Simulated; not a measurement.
# Cu (P6_3/mmc): band structure, by script

Does Cu (P6_3/mmc) have a gap, and where are its band edges? Aim: a band structure, for Cu (P6_3/mmc), run from a script.

This is Cu in the hcp structure; at room conditions it is fcc.

Computed with an electronic-structure code, driven from Python. Level of theory: DFT LDA, plane waves, PAW.

**1. The system**

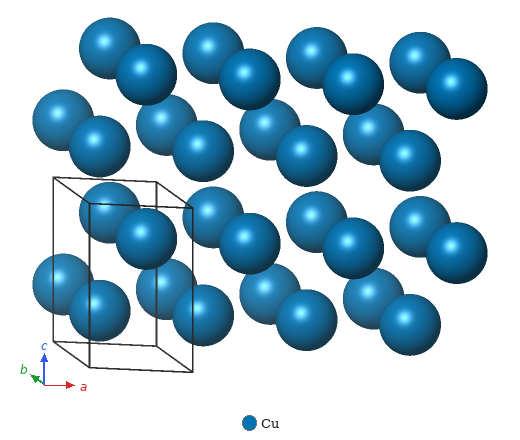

The starting structure, viewed slightly off an axis; copper blue. 4×2×2 cells are drawn. Atoms on cell faces are repeated.

No structure file is read: the coordinates are typed or built in the script.

**2. Script**

Contents of run_bands.py:

```python
# -*- coding: utf-8 -*-
import dft as az
import matplotlib.pyplot as plt
import numpy as np
from pymatgen.core import Lattice, Structure
from pymatgen.io.ase import AseAtomsAdaptor


def main():
    pmg_structure = Structure(
        Lattice([(2.5341, 0.0, 0.0), (-1.26705, 2.19459, 0.0), (0.0, 0.0, 4.11257)]),
        ["Cu", "Cu"],
        [
            (1 / 3, 2 / 3, 0.25),
            (2 / 3, 1 / 3, 0.75),
        ],
    )
    system = az.Crystal.from_ase(AseAtomsAdaptor.get_atoms(pmg_structure))

    path = [
        ("G", (0.0, 0.0, 0.0)),
        ("M", (0.5, 0.0, 0.0)),
        ("K", (0.33333, 0.33333, 0.0)),
        ("G", (0.0, 0.0, 0.0)),
        ("A", (0.0, 0.0, 0.5)),
        ("L", (0.5, 0.0, 0.5)),
        ("H", (0.33333, 0.33333, 0.5)),
    ]
    model = system.calculation()
    model = model.functional("LDA").basis(450)
    model = model.kpoints(14, 14, 7)
    model = model.occupations("gaussian", width=0.1).band_structure([point for _, point in path], intervals=10)
    model = model.scf(extra_bands=10)
    model = model.density_of_states(energy_step=0.1, projected=True)
    res = model.run(threads=1)
    report = res.report

    print("%-22s %14.5f eV" % ("F = E - TS", report["free_energy_ev"]))
    print("%-22s %14.5f eV" % ("E", report["internal_energy_ev"]))
    print("%-22s %14.5f eV" % ("Harris-Foulkes", report["harris_foulkes_ev"]))
    print("%-22s %14.5f eV" % ("Fermi level", report["fermi_energy_ev"]))

    print("energy terms (eV)")
    for term, value in report["components"].items():
        if abs(value) > 1e-9:
            print(f"  {term:26s} {value:16.5f}")

    dos = res.density_of_states()
    energy = np.asarray(dos.energies_ev) - dos.fermi_ev
    projected = res.projected_density_of_states()
    fig, ax = plt.subplots(figsize=(5, 3.4))
    for name in sorted({site.species for site in projected.sites}):
        curve = sum(np.sum(part.g_bin_mean_per_ev, axis=0) for site in projected.sites if site.species == name for shell in site.shells for part in shell.curves)
        ax.plot(energy, curve, label=name)
        window = (energy > -4) & (energy <= 0)
        print(f"{name}: {curve[window].sum() * (energy[1] - energy[0]):.3f} projected states in the 4 eV under E_F")
    ax.set(xlim=(-8, 6), xlabel="E - E_F (eV)", ylabel="states/eV")
    ax.legend()
    fig.savefig("pdos.png", dpi=100)

    bands = res.band_structure()
    fermi = bands.fermi_energy_ev
    print(f"zero of the bands: {fermi:.3f} eV, the Fermi level found on the SCF mesh")
    for spin, channel in enumerate(bands.channels):
        levels = channel.eigenvalues_ev - fermi
        crossing = [b for b in range(levels.shape[1]) if levels[:, b].min() < 0 < levels[:, b].max()]
        print(f"channel {spin}: bands that cross the Fermi level on this path:", [b + 1 for b in crossing] or "none")
        shown = crossing or sorted(np.argsort(np.abs(levels).min(axis=0))[:2])
        for k, row in zip(bands.kpoints_frac, levels[:, shown]):
            print(f"{k[0]:7.3f} {k[1]:7.3f} {k[2]:7.3f}  ", " ".join(f"{e:8.3f}" for e in row))


if __name__ == "__main__":
    main()
```

**3. The calls as engine input**

The engine receives this input:

```yaml
crystal:
  lattice:
    - [2.5341, 0.0, 0.0]
    - [-1.26705, 2.19459, 0.0]
    - [0.0, 0.0, 4.11257]
  atoms:
    - { symbol: Cu, position: [0.3333333333333333, 0.6666666666666666, 0.25] }
    - { symbol: Cu, position: [0.6666666666666666, 0.3333333333333333, 0.75] }
basis:
  ecutwfc: 450.0
kpoints:
  mp_grid:
    grid: [14, 14, 7]
  band_path:
    path:
      - [0.0, 0.0, 0.0]
      - [0.5, 0.0, 0.0]
      - [0.33333, 0.33333, 0.0]
      - [0.0, 0.0, 0.0]
      - [0.0, 0.0, 0.5]
      - [0.5, 0.0, 0.5]
      - [0.33333, 0.33333, 0.5]
    npoints: 10
hamiltonian:
  xc: lda
scf:
  n_extra_bands: 10
  occupations:
    method: gaussian
    width: 0.1
output:
  dos:
    de: 0.1
    projected: true
```

**4. The run**

The run is started by

```sh
$ python run_bands.py
```

The log of the run:

```text
F = E - TS               -13111.39289 eV
E                        -13111.38866 eV
Harris-Foulkes           -13111.39289 eV
Fermi level                  16.97626 eV
energy terms (eV)
  e_band                           -704.34401
  e_kinetic                         601.81133
  e_local                         -7987.58218
  e_nonlocal                        787.73047
  e_hartree                        3514.25745
  e_xc                             -178.82997
  e_vxc                            -231.94009
  e_paw                           -3185.83825
  e_vpaw                           -902.87891
  e_augmentation_tail                 0.00020
  e_ewald                         -6663.83702
  e_core_change                       0.89932
  e_smearing                         -0.00423
Cu: 16.822 projected states in the 4 eV under E_F
zero of the bands: 16.976 eV, the Fermi level found on the SCF mesh
channel 0: bands that cross the Fermi level on this path: [19, 20]
  0.000   0.000   0.000     -1.691   -1.005
  0.050  -0.000   0.000     -1.683   -0.574
  0.100  -0.000   0.000     -1.662    0.155
  0.150  -0.000   0.000     -1.635    0.991
  0.200  -0.000   0.000     -1.607    1.911
  0.250   0.000   0.000     -1.583    2.909
  0.300  -0.000   0.000     -1.564    3.980
  0.350   0.000   0.000     -1.550    5.009
  0.400  -0.000   0.000     -1.221    3.897
  0.450  -0.000   0.000     -0.516    2.468
  0.500   0.000   0.000      0.048    1.631
  0.483   0.033   0.000      0.089    1.653
  0.467   0.067   0.000      0.209    1.716
  0.450   0.100   0.000      0.401    1.818
  0.433   0.133   0.000      0.658    1.953
  0.417   0.167   0.000      0.970    2.119
  0.400   0.200   0.000      1.332    2.315
  0.383   0.233   0.000      1.739    2.542
  0.367   0.267   0.000      2.187    2.804
  0.350   0.300   0.000      2.670    3.107
  0.333   0.333   0.000      3.087    3.457
  0.300   0.300   0.000      1.595    4.317
  0.267   0.267   0.000      0.246    5.354
  0.233   0.233   0.000     -0.711    6.073
  0.200   0.200   0.000     -1.356    5.100
  0.167   0.167   0.000     -1.615    3.761
  0.133   0.133   0.000     -1.618    2.531
  0.100   0.100   0.000     -1.633    1.411
  0.067   0.067   0.000     -1.657    0.405
  0.033   0.033   0.000     -1.681   -0.471
  0.000   0.000   0.000     -1.691   -1.005
  0.000   0.000   0.050     -1.692   -1.126
  0.000   0.000   0.100     -1.696   -1.441
  0.000   0.000   0.150     -1.703   -1.703
  0.000   0.000   0.200     -1.714   -1.714
  0.000   0.000   0.250     -1.732   -1.732
  0.000   0.000   0.300     -1.756   -1.756
  0.000   0.000   0.350     -1.788   -1.788
  0.000   0.000   0.400     -1.828   -1.828
  0.000   0.000   0.450     -1.875   -1.875
  0.000   0.000   0.500     -1.931   -1.931
  0.050  -0.000   0.500     -1.908   -1.908
  0.100  -0.000   0.500     -1.842   -1.842
  0.150  -0.000   0.500     -1.740   -1.740
  0.200  -0.000   0.500     -1.609   -1.609
  0.250   0.000   0.500     -1.453   -1.453
  0.300  -0.000   0.500     -1.255   -1.255
  0.350   0.000   0.500     -0.961   -0.961
  0.400  -0.000   0.500     -0.474   -0.474
  0.450  -0.000   0.500      0.149    0.149
  0.500   0.000   0.500      0.481    0.481
  0.483   0.033   0.500      0.558    0.558
  0.467   0.067   0.500      0.772    0.772
  0.450   0.100   0.500      1.088    1.088
  0.433   0.133   0.500      1.475    1.475
  0.417   0.167   0.500      1.914    1.914
  0.400   0.200   0.500      2.392    2.392
  0.383   0.233   0.500      2.897    2.897
  0.367   0.267   0.500      3.409    3.409
  0.350   0.300   0.500      3.881    3.881
  0.333   0.333   0.500      4.125    4.125
```

It took 4.7 s on 1 thread of Arm Neoverse V2, shared host; peak memory 0.47 GiB.

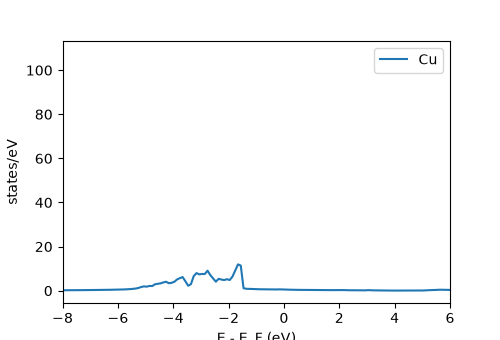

pdos.png, as the script drew it.

**5. Size and end state of the run**

The report of the run holds:

| item | value |
| --- | --- |
| SCF cycles in all | 6 |
| k-points solved | 96 |
| plane waves | 525 |
| bands | 29 |
| valence electrons | 38 |
| free energy (eV) | -13111.39289 |
| Fermi level (eV) | 16.976 |
| lowest empty less highest filled level on the mesh, by band count (eV) | -5.463 |

**6. Band structure**

The run's results hold a band table, bands.tsv.

From bands.tsv, the levels nearest the Fermi level at the path's corners, in eV from the Fermi level:

```
point  band 16  band 17  band 18  band 19  band 20  band 21  band 22  band 23
    Γ    -2.51    -2.51    -1.69    -1.69    -1.00     4.02    21.71    21.87
    M    -1.60    -1.53    -1.49     0.05     1.63     7.94     8.31    11.03
    K    -1.79    -1.79    -1.69     3.09     3.46     3.46    10.48    11.14
    Γ    -2.51    -2.51    -1.69    -1.69    -1.00     4.02    21.71    21.87
    A    -3.07    -1.93    -1.93    -1.93    -1.93    12.89    12.89    22.39
    L    -1.89    -1.54    -1.54     0.48     0.48     5.01     5.01    16.26
    H    -2.49    -1.67    -1.67     4.13     4.13     5.70     5.70     7.04
```

**7. The density of states that the run wrote**

From dos.tsv among the run's results, states per cell in windows of 2 eV from the Fermi level (on a coarse mesh the curve is spiky, and it ends where the bands solved end):

| from | to | states |
| --- | --- | --- |
| -10 | -8 | 0.19 |
| -8 | -6 | 0.63 |
| -6 | -4 | 4.02 |
| -4 | -2 | 11.55 |
| -2 | 0 | 5.56 |
| 0 | 2 | 1.08 |
| 2 | 4 | 0.83 |
| 4 | 6 | 0.77 |
| 6 | 8 | 1.42 |

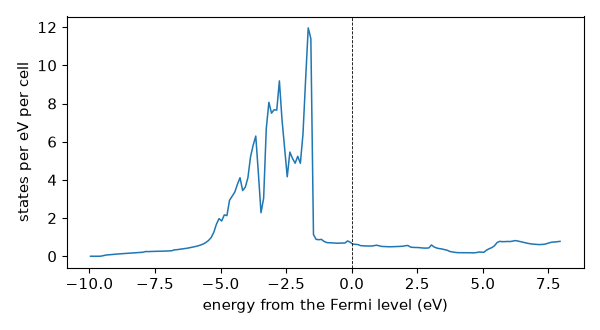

Density of states.

**8. Summary of results**

| quantity | value |
| --- | --- |
| free energy | -13111.3929 eV (-6555.6964 eV/atom) |
| bands on the path | cross the Fermi level |

Bands cross the Fermi level along the path, so it is a metal at this level. Caveats:
- The run is spin-unpolarised.
- The energy terms are those on the plane-wave grid, with the one-centre PAW part apart; e_band, e_vxc and e_vpaw aren't summands of the total.
- For a metal this k-point mesh is coarse: on a finer one energies can move by several to tens of meV an atom and pressures by half a GPa or more, differences at one mesh by less.
- Only differences from the Fermi energy are physical; the zero of the scale is a convention.
- Projections exist only for the shells that the potentials hold, some of them semicore, and samples at single energies can miss narrow peaks.
- This isn't the structure that Cu takes at ambient conditions.
- Levels are Kohn-Sham eigenvalues on this mesh.
- The density of states is complete only as far up as bands were computed.
